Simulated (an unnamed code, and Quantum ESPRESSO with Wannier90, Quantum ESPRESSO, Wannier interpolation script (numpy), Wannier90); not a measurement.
## Do two codes agree on the Hall response of SrHg?

The same cell of SrHg goes through two programs. Which numbers are robust?

Calculated with the unnamed code, and Quantum ESPRESSO with Wannier90; PBE, plane waves, spinors with spin–orbit coupling; Wannier interpolation.

**1. The structure**

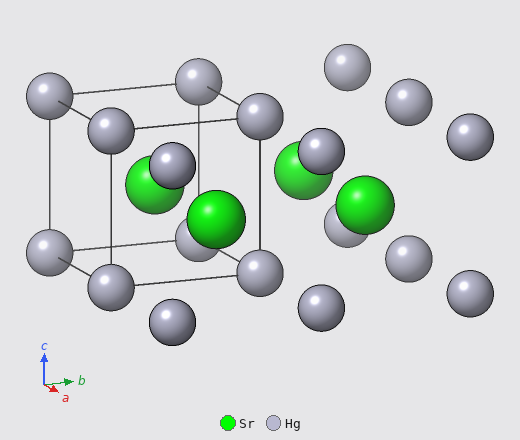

Start, viewed slightly off an axis; strontium green, mercury light grey. 2×2×1 cells are drawn. Some periodic images of atoms are drawn too.

The cell is taken from the Crystallography Open Database. 

**2. Self-consistent run, the unnamed code**

Without spin–orbit coupling the spin Hall conductivity of a non-magnetic crystal vanishes, so the run uses two-component states. It also sets the energy scale for the windows of the Wannier step. A path through the zone is solved too, as a test for the model.

input.yaml reads:

```yaml
crystal:
  lattice:
    - [3.955, 0.0, 0.0]
    - [0.0, 3.955, 0.0]
    - [0.0, 0.0, 3.955]
  atoms:
    - { symbol: Sr, position: [0.5, 0.5, 0.5] }
    - { symbol: Hg, position: [0.0, 0.0, 0.0] }
kpoints:
  mp_grid: { grid: [5, 5, 5] }
  band_path:
    path:
      - [0.0, 0.0, 0.0]
      - [0.0, 0.5, 0.0]
      - [0.5, 0.5, 0.0]
      - [0.0, 0.0, 0.0]
      - [0.5, 0.5, 0.5]
      - [0.0, 0.5, 0.0]
    npoints: 15
scf:
  occupations: { method: fermi_dirac, width: 0.05 }
  n_extra_bands: 24
  max_iter: 120
hamiltonian:
  xc: pbe
magnetization:
  noncollinear: true
  spin_orbit: true
output:
  write_bands: true
  eigenvalues: true
checkpoint:
  write: ck
```

Launch:

```
$ dft run input.yaml --threads 2 --pin off --max-ram 6144MiB --backend cpu --events-out ev --progress --plain --runs-dir out
```

Numbers of over 12 decimals in the logs are rounded to 6 here.

What it wrote:

```text
scf.n_extra_bands = 24 over 30 filled bands (N_el = 30.0): the run solves 54 bands
Engine: dft, aarch64-unknown-linux-gnu
Pseudopotentials: kind: paw_fr
Pseudopotential: Sr, paw_fr, valence charge 10, recommended cutoff 420 eV (normal), Sr.paw#standard-fr
Pseudopotential: Hg, paw_fr, valence charge 20, recommended cutoff 420 eV (normal), Hg.paw#standard-fr
Functional definition: PBE
[...]
k-point 0: bands = [... 26 lower, 4.3008, 4.3008, 12.1677, 12.1677, 12.1677, 12.1677, 13.6842, 13.6842, ... 20 higher]
  k-point 1: bands = [... 26 lower, 4.2881, 4.2881, 11.0093, 11.0093, 12.1864, 12.1864, 13.3251, 13.3251, ... 20 higher]
  k-point 2: bands = [... 26 lower, 5.5227, 5.5227, 8.6083, 8.6083, 12.2192, 12.2192, 12.6378, 12.6378, ... 20 higher]
  k-point 9: bands = [... 26 lower, 7.1621, 7.1621, 9.6535, 9.6535, 10.1787, 10.1787, 11.0980, 11.0980, ... 20 higher]
[key lines of the parts left out:]
SCF converged after 8 iterations
Magnetization: |M| = 0.0000 μB,  M = (+0.0000, +0.0000, +0.0000) μB
Free energy (F): -17400.097109 eV
Fermi energy:    10.551579 eV
```

The job ended after 18 s (2 threads of Arm Neoverse V2, shared host; peak memory 0.51 GiB; 37 s of CPU time).

Read from the output:

* Fermi energy: 10.55 eV

The run, held to time reversal, converged; its Fermi energy lies at 10.55 eV on this program's zero.

**3. The Wannier set**

Hall sums need up to millions of k-points, far too many to solve directly. Wannier functions carry the Hamiltonian from a coarse mesh to any point. States in the frozen window are kept exactly on the mesh, and the wide outer window gives the s and p orbitals states to project on.

Trial orbitals: Sr 5s, Sr 5p, Sr 4d, Hg 6s, Hg 6p and Hg 5d (36 spinor functions). The windows are counted from the Fermi energy of the run before: outer to 25.2 eV above it, frozen to 3.0 eV.

input.yaml, the sections that differ from step 2:

```yaml
kpoints:
  mp_grid: { grid: [5, 5, 5] }
checkpoint:
  read: ck
output:
  wannier:
    kmesh: [4, 4, 4]
    projections:
      - { species: Sr, l: s, shell: 5 }
      - { species: Sr, l: p, shell: 5 }
      - { species: Sr, l: d, shell: 4 }
      - { species: Hg, l: s, shell: 6 }
      - { species: Hg, l: p, shell: 6 }
      - { species: Hg, l: d, shell: 5 }
    seedname: w
    disentanglement: { window: [2.18, 35.8], frozen_window: [2.18, 13.55] }
# crystal, scf, hamiltonian, magnetization: as in step 2
```

What it wrote:

```text
Sr: the file doesn't list 4d, so it is added from the neutral free atom; the dataset's partial waves leave at most 4.5e-5 of an orbital's norm unspanned inside its sphere
Sr: the file doesn't list 5p, so it is added from the neutral free atom; the dataset's partial waves leave at most 1.3e-4 of an orbital's norm unspanned inside its sphere
[...]
k-point 0: bands = [... 26 lower, 4.3009, 4.3009, 12.1677, 12.1677, 12.1677, 12.1677, 13.6842, 13.6842, ... 20 higher]
  k-point 1: bands = [... 26 lower, 4.2882, 4.2882, 11.0093, 11.0093, 12.1864, 12.1864, 13.3251, 13.3251, ... 20 higher]
  k-point 2: bands = [... 26 lower, 5.5228, 5.5228, 8.6083, 8.6083, 12.2192, 12.2192, 12.6378, 12.6378, ... 20 higher]
  k-point 9: bands = [... 26 lower, 7.1622, 7.1622, 9.6535, 9.6535, 10.1787, 10.1787, 11.0980, 11.0980, ... 20 higher]
[key lines of the parts left out:]
SCF converged after 3 iterations
Magnetization: |M| = 0.0000 μB,  M = (+0.0000, +0.0000, +0.0000) μB
Free energy (F): -17400.097109 eV
Fermi energy:    10.551586 eV
```

Run time: 36 s. Hardware: 2 threads; peak memory 0.79 GiB; 71 s of CPU time.

The run wrote the overlaps, projections and energies for the next step.

**4. Sums over the zone**

Now the model is summed over the zone. Several meshes show the convergence; the finer ones use the symmetry of the state to skip equivalent points.

A script picks the subspace from the projections, lowers the spread by a short descent, and takes spin and orbital operators from the orthonormalised projections. Pairs of states closer than 0.02 eV are damped in the spin and orbital sums (the key broadening serves the optics alone). Meshes are rounded to multiples of the Wannier mesh, and the results are averaged over the point group, which imposes its zeros and equalities. The tops of the windows are set anew from the energies on the Wannier mesh. The key l_leaves_out drops the listed p shells from the orbital operator. 

berry.in reads:

```
seed = w
model = projections
fermi_energy = 10.55158
temperature = 100
threads = 2
electrons = 14
meshes = 24 24 24  52 52 52  80 80 80
reduce_mesh = true
outer_window = 2.18 35.67
frozen_window = 2.18 13.55
subspace_iterations = 15
spread_steps = 150
start = atomic
l_leaves_out = 2 5  # p shells of the metals
broadening = 0.2
bands_file = bands.tsv
path = 0 0 0  0 0.5 0  0.5 0.5 0  0 0 0  0.5 0.5 0.5  0 0.5 0
check_window = 1.5
```

Launch:

```
$ python berry.py berry.in
```

What it wrote:

```text
Wannier interpolation of Berry-phase quantities

 bands 86, functions 36, k-points 64 (4 4 4), neighbours 6
 states in the outer window: 64 to 68; frozen: 16 to 20
 subspace: Omega_I = 43.0301 A^2 after 15 iterations; least singular value of the projections 8.36e-02; spread descent 41 steps; share on the trial orbitals 0.9900
 total spread 69.9123 A^2
   n      centre (A)                     spread (A^2)
   1    1.9775    1.9775    1.9775     2.5525
   2    1.9775    1.9774    1.9775     2.5525
   3    1.9775    1.9775    1.9776     3.3507
   4    1.9775    1.9775    1.9776     3.3507
   5    1.9776    1.9775    1.9775     3.3512
   6    1.9775    1.9775    1.9775     3.3512
[...]
sums are averaged over 96 operations of the point group (48 with time reversal)
 Fermi level of the model for 14 electrons at 100 K: 10.5551 eV (+4 meV from the typed one)

 bands on the path within 1.5 eV of the Fermi level: miss against the run's own, r.m.s. 18.0 meV, largest 61 meV (448 levels)
 model ready after 10 s

 anomalous Hall conductivity at the Fermi level (S/cm)
   mesh            T = 0: yz          zx          xy    |  T: yz          zx          xy       seconds   points summed
   24   24   24          0.0         0.0         0.0  |         0.0         0.0         0.0      17.9     13824
   52   52   52          0.0         0.0         0.0  |         0.0         0.0         0.0       7.0      5376
   80   80   80          0.0         0.0         0.0  |         0.0         0.0         0.0      23.5     18304
 mesh 24 24 24: spin Hall z:xy x:yz y:zx     -53.5     -53.5     -53.5; orbital     985.0     985.0     985.0; Nernst   0.000   0.000   0.000
 mesh 52 52 52: spin Hall z:xy x:yz y:zx     -54.9     -54.9     -54.9; orbital     988.6     988.6     988.6; Nernst   0.000   0.000   0.000
 mesh 80 80 80: spin Hall z:xy x:yz y:zx     -54.5     -54.5     -54.5; orbital     988.7     988.7     988.7; Nernst   0.000   0.000   0.000
 largest part removed by the averaging on the shifted mesh 24 24 24 (noise of model and mesh): ahc 0, shc 1, ohc 6

 at the Fermi level, T = 100 K: states below 14.000, density of states 1.215 /eV a cell
[...]
plasma energies xx yy zz (eV):    4.560    4.560    4.560
[...]
spin Hall conductivity ((hbar/e) S/cm); rows current, columns field
   x         0.0        0.0        0.0
             0.0        0.0      -54.5
             0.0       54.5        0.0
   y         0.0        0.0       54.5
             0.0        0.0        0.0
           -54.5        0.0        0.0
   z         0.0      -54.5        0.0
            54.5        0.0        0.0
             0.0        0.0        0.0
 orbital (atom-centred) Hall conductivity ((hbar/e) S/cm); rows current, columns field
   x         0.0        0.0        0.0
             0.0        0.0      988.7
             0.0     -988.7        0.0
   y         0.0        0.0     -988.7
             0.0        0.0        0.0
           988.7        0.0        0.0
   z         0.0      988.7        0.0
          -988.7        0.0        0.0
             0.0        0.0        0.0
[...]
done after 58 s
```

It took 59 s on 2 threads; peak memory 0.33 GiB; 1.8 min of CPU time.

The model follows the run's bands within 1.5 eV of the Fermi energy to 18 meV r.m.s. and 61 meV at worst, inside the 50 and 400 meV that were set as limits.

On the meshes from coarse to fine the spin Hall component z:xy at 100 K reads -54, -55 and -54 (hbar/e) S/cm. The last step changes it by under 1 %, so at the Fermi energy the sum has settled for this model.

T = 100 K, mesh [80, 80, 80]. The spin Hall conductivity, z:xy = x:yz = y:zx by shift of the Fermi energy, zero at the neutral filling:

```tsv
shift of the Fermi energy (eV)	spin Hall conductivity, z:xy = x:yz = y:zx ((hbar/e) S/cm)
-1.4	3.10
-1.2	23.5
-1.0	70.9
-0.8	93.7
-0.6	-34.8
-0.4	-157
-0.2	-136
0.0	-54.5
0.2	126
0.4	171
0.6	180
0.8	162
1.0	102
1.2	30.7
1.4	-12.1
```

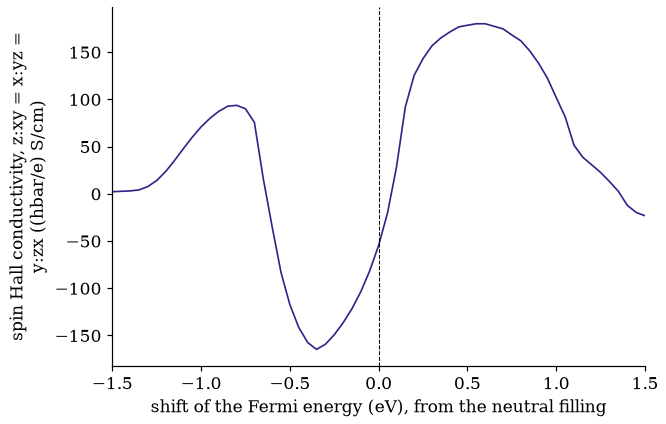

Spin Hall conductivity, z:xy = x:yz = y:zx against shift of the Fermi energy.

**5. The state with spin–orbit coupling, Quantum ESPRESSO**

The second program starts from the same cell.

scf.in reads:

```
&control
  calculation = 'scf', prefix = 'w', outdir = './tmp', pseudo_dir = './pseudo'
/
&system
  ibrav = 0, nat = 2, ntyp = 2
  ecutwfc = 58
  occupations = 'smearing', smearing = 'fd', degauss = 0.003675
  nbnd = 55
  noncolin = .true., lspinorb = .true.
/
&electrons
  conv_thr = 1e-09, mixing_beta = 0.4, mixing_mode = 'plain', electron_maxstep = 100
/
CELL_PARAMETERS angstrom
 3.95500000 0.00000000 0.00000000
 0.00000000 3.95500000 0.00000000
 0.00000000 0.00000000 3.95500000
ATOMIC_SPECIES
 Sr 1.0 Sr.upf
 Hg 1.0 Hg.upf
ATOMIC_POSITIONS crystal
 Sr 0.50000000 0.50000000 0.50000000
 Hg 0.00000000 0.00000000 0.00000000
K_POINTS automatic
 5 5 5 0 0 0
```

Launch:

```
$ OMP_NUM_THREADS=1 mpirun -n 2 pw.x -nk 2 -in scf.in > scf.out
```

What it wrote:

```text
[excerpt: banner, timings and solver notes left out]
Program PWSCF v.7.5 starts
     bravais-lattice index     =            0
     lattice parameter (alat)  =       7.4739  a.u.
     unit-cell volume          =     417.4804 (a.u.)^3
     number of atoms/cell      =            2
     number of atomic types    =            2
     number of electrons       =        30.00
     number of Kohn-Sham states=           55
[...]
Called by electrons:
     Called by c_bands:
     Called by *egterg:
     Called by h_psi:
     General routines
     Parallel routines
=------------------------------------------------------------------------------=
   JOB DONE.
=------------------------------------------------------------------------------=
=------------------------------------------------------------------------------=
   JOB DONE.
=------------------------------------------------------------------------------=
[key lines of the parts left out:]
!    total energy              =    -402.27988634 Ry
the Fermi energy is    10.6116 ev
convergence has been achieved in   8 iterations
```

Read from the output:

```yaml
fermi_energy: 10.61 eV
```

The run, held to time reversal, converged; its Fermi energy lies at 10.61 eV on this program's zero.

**6. States on the Wannier mesh**

This interface needs every point of a uniform mesh, without symmetry, and many empty states for the outer window.

nscf.in reads:

```
&control
  calculation = 'nscf', prefix = 'w', outdir = './tmp', pseudo_dir = './pseudo', verbosity = 'low'
/
&system
  ibrav = 0, nat = 2, ntyp = 2
  ecutwfc = 58
  occupations = 'smearing', smearing = 'fd', degauss = 0.003675
  nbnd = 90
  noncolin = .true., lspinorb = .true.
  nosym = .true., noinv = .true.
/
&electrons
  conv_thr = 1e-09, mixing_beta = 0.4, mixing_mode = 'plain', electron_maxstep = 100, diago_full_acc = .true.
/
CELL_PARAMETERS angstrom
 3.95500000 0.00000000 0.00000000
 0.00000000 3.95500000 0.00000000
 0.00000000 0.00000000 3.95500000
ATOMIC_SPECIES
 Sr 1.0 Sr.upf
 Hg 1.0 Hg.upf
ATOMIC_POSITIONS crystal
 Sr 0.50000000 0.50000000 0.50000000
 Hg 0.00000000 0.00000000 0.00000000
K_POINTS crystal
64
 0.0000000000 0.0000000000 0.0000000000 0.01562500
 0.0000000000 0.0000000000 0.2500000000 0.01562500
 0.0000000000 0.0000000000 0.5000000000 0.01562500
 ... (the rest of the uniform mesh)
```

Launch:

```
$ OMP_NUM_THREADS=1 mpirun -n 2 pw.x -nk 2 -in nscf.in > nscf.out
```

What it wrote:

```text
[excerpt: banner, timings and solver notes left out]
[banner, memory and clock lines left out]
     bravais-lattice index     =            0
     lattice parameter (alat)  =       7.4739  a.u.
     unit-cell volume          =     417.4804 (a.u.)^3
     number of atoms/cell      =            2
     number of atomic types    =            2
     number of electrons       =        30.00
     number of Kohn-Sham states=           90
     kinetic-energy cutoff     =      58.0000  Ry
     charge density cutoff     =     232.0000  Ry
[...]
24.1653  24.1653  27.8651  27.8651  28.2597  28.2597  28.3117  28.3117
    29.1038  29.1038  29.6264  29.6264  29.6320  29.6320  30.9419  30.9419
    33.9850  33.9850  34.0124  34.0124  35.3841  35.3841  35.6446  35.6446
    37.4069  37.4069  37.6027  37.6027  37.7951  37.7951  38.2224  38.2224
    39.0436  39.0436
     the Fermi energy is    10.7410 ev
     (compare with:    10.6116 eV, computed in scf)
     XML data file, pseudopotentials, collected wavefunctions
```

**7. The interface to Wannier90**

Overlaps between neighbouring points give spreads and the position operator; the spin matrices serve the spin current.

pw2wan.in reads:

```
&inputpp
  outdir = './tmp', prefix = 'w', seedname = 'w'
  write_mmn = .true., write_amn = .true., write_spn = .true., spn_formatted = .true.
/
```

Launch:

```
$ OMP_NUM_THREADS=1 mpirun -n 2 pw2wannier90.x -in pw2wan.in > pw2wannier90.out
```

What it wrote:

```text
[excerpt: banner, timings and solver notes left out]
[banner, memory and clock lines left out]
     Reading nscf_save data
     ./tmp/w.save/
     IMPORTANT: XC functional enforced from input :
     Exchange-correlation= PBE
                           (   1   4   3   4   0   0   0)
     Any further DFT definition will be discarded
     Please, verify this is what you really want
     Reading collected, re-writing distributed wavefunctions
      Spin CASE ( non-collinear )
  Wannier mode is: standalone
  -----------------
  *** Reading nnkp
  -----------------
[...]
0.500000    0.500000    0.500000  1  1  1    1.000000
[... cut ...]
  *** Compute  A projections
  Number of local k points =       64
  AMN calculated
  ---------------
  *** Compute  M
  ---------------
  Number of local k points =       64
  MMN calculated
  ------------------
  *** Compute  Spin
  ------------------
  Number of local k points =       64
  SPIN calculated
  *** Orbital terms are not computed
  *** SHC terms are not computed
  ----------------
  *** Write bands
  ----------------
  *** Plot info is not printed
  *** Parity info is not printed
  ------------
  *** Stop pp
  ------------
     Internal routines:
     Internal routines:
```

**8. Wannier90**

Wannier90 first disentangles the subspace, then fixes the gauge.

w.win reads:

```
num_wann = 36
num_bands = 74
exclude_bands = 1-16
dis_win_max = 37.18
dis_froz_max = 13.61
dis_num_iter = 200
dis_conv_tol = 1e-7
dis_mix_ratio = 0.8
num_iter = 200
conv_tol = 1e-6
conv_window = 4
num_print_cycles = 50
guiding_centres = true
spinors = true
spn_formatted = true
write_u_matrices = true
begin projections
f=0.500000,0.500000,0.500000:s;p;d
f=0.000000,0.000000,0.000000:s;p;d
end projections
begin unit_cell_cart
ang
 3.95500000 0.00000000 0.00000000
 0.00000000 3.95500000 0.00000000
 0.00000000 0.00000000 3.95500000
end unit_cell_cart
begin atoms_frac
Sr 0.50000000 0.50000000 0.50000000
Hg 0.00000000 0.00000000 0.00000000
end atoms_frac
mp_grid = 4 4 4
begin kpoints
 0.0000000000 0.0000000000 0.0000000000
 0.0000000000 0.0000000000 0.2500000000
 0.0000000000 0.0000000000 0.5000000000
 ... (the rest of the uniform mesh)
end kpoints
```

Launch:

```
$ OMP_NUM_THREADS=1 mpirun -n 2 wannier90.x w > wannier90.out
```

What it wrote:

```text
[excerpt: banners, tables of k-points and intermediate centres left out]
                                    SYSTEM
                                    ------
                              Lattice Vectors (Ang)
                    a_1     3.955000   0.000000   0.000000
                    a_2     0.000000   3.955000   0.000000
                    a_3     0.000000   0.000000   3.955000
                   Unit Cell Volume:      61.86421  (Ang^3)
                        Reciprocal-Space Vectors (Ang^-1)
                    b_1     1.588669   0.000000   0.000000
[...]
 All done: wannier90 exiting
```

Read from the output:

- gauge-invariant spread: 42.28 Å²
- diagonal spread: 0.001691 Å²
- off-diagonal spread: 9.372 Å²
- total spread: 51.65 Å²

Interpolated by postw90 (geninterp) along a path through the zone, the model misses the run's bands near the Fermi energy by 24 meV r.m.s. (65 meV at most).

(Part 1 of 2 ends here.)

[Logs and program files are shortened in this print: banners, set-up blocks, solver, clock and traceback lines can be left out without a mark of their own.]

[Logs are printed without paths, hosts, clocks, repeated set-up lines and the standing remarks that a program may print on its own settings, such as how far it seeks lower states.]

[Hosts, paths, dates, database ids (printed as entryN), source tags and the programs' standing remarks are cut or masked in the printed files.]

[Where a cell is said to come from a database of computed structures, the database is the Materials Project.]

[Lattice constants of own cells that a recipe calls measured were typed without a cited source.]
